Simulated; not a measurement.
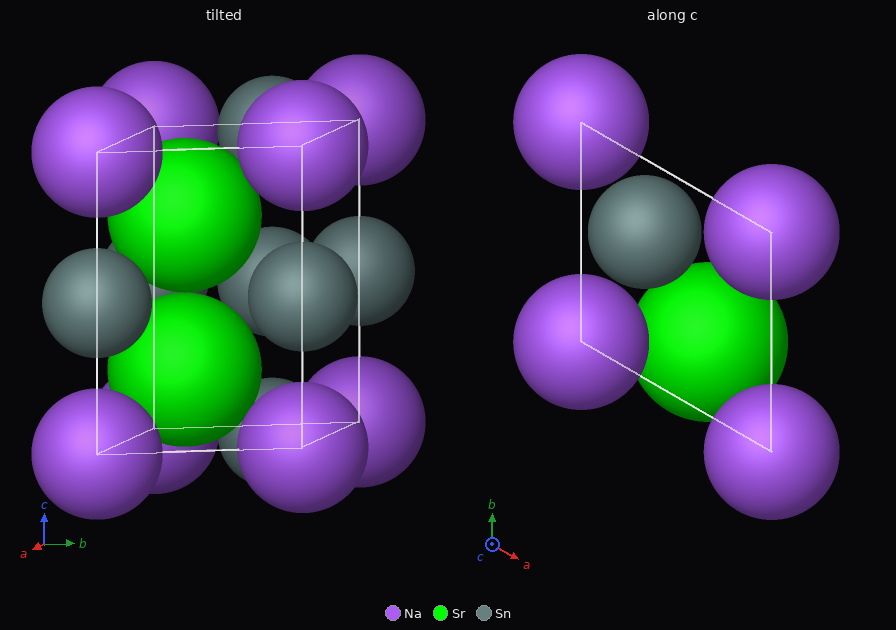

Space-filling representation of a periodic structure, projected slightly off an axis and along the c axis. The frame is the conventional unit cell; atoms at its boundary are shown with their periodic copies. Cell: a = 5.37 Å, b = 5.37 Å, c = 7.69 Å, α = 90.00°, β = 90.00°, γ = 120.00°.

It goes back to a structure type filled with these elements by a generator (whether the compound takes this form wasn't checked). Earlier steps of the study may have refined or changed the cell and positions. The program was used for an electronic-structure calculation on it.

Q: What is this?

A: Chemical formula NaSr₂Sn₃. Its lattice is primitive hexagonal, its space group P-6m2 (No. 187). In the cell are 1 Na, 2 Sr, 3 Sn, which makes 1 formula unit. Each Na has six Sr and three Sn (about 3.6 Å to Sr, 3.1 Å to Sn). Each Sr has nine Sn, three Na and two Sr (about 3.7 Å to Sn, 3.6 Å to Na, 3.8 to 3.9 Å to Sr). Sn takes three kinds of site: 1b with six Sr and three Sn (about 3.7 Å to Sr, 3.1 Å to Sn); 1c with six Sr and three Na (about 3.6 Å to Sr, 3.1 Å to Na); 1d with six Sr and three Sn (about 3.7 Å to Sr, 3.1 Å to Sn).

Theory: DFT PBE, scalar-relativistic, plane waves, PAW. Numerical settings: a kinetic-energy cutoff of 420 eV, 12×12×6 k-mesh, Gaussian smearing of 0.1 eV, no spin polarisation.

Q: What is the electronic character?

A: A metal: bands cross the Fermi level.

Q: State the Bader charges by element.

A: Na +0.71 e; Sr +1.23 e; Sn -1.70 to -0.59 e.

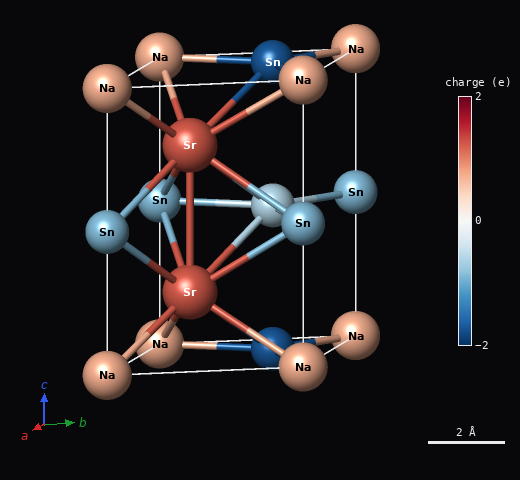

The atoms coloured by those charges. The run's cell of 6 atoms is drawn.

Q: Are forces and stress small enough to call this relaxed?

A: Yes. All forces vanish to within 0.01 eV/Å. The pressure is 0.0 GPa, close to zero.

The PBE single point behind this (6 atoms in its input) took 6.1 min (wall time) on one thread of Arm Neoverse V1, with a peak memory of 1.1 GiB. The command was `dft run input.yaml --threads 1 --pin off --max-ram 2560MiB --backend cpu --events-out ev --progress --plain --runs-dir out`. The host was shared with other jobs. The program was a development build.
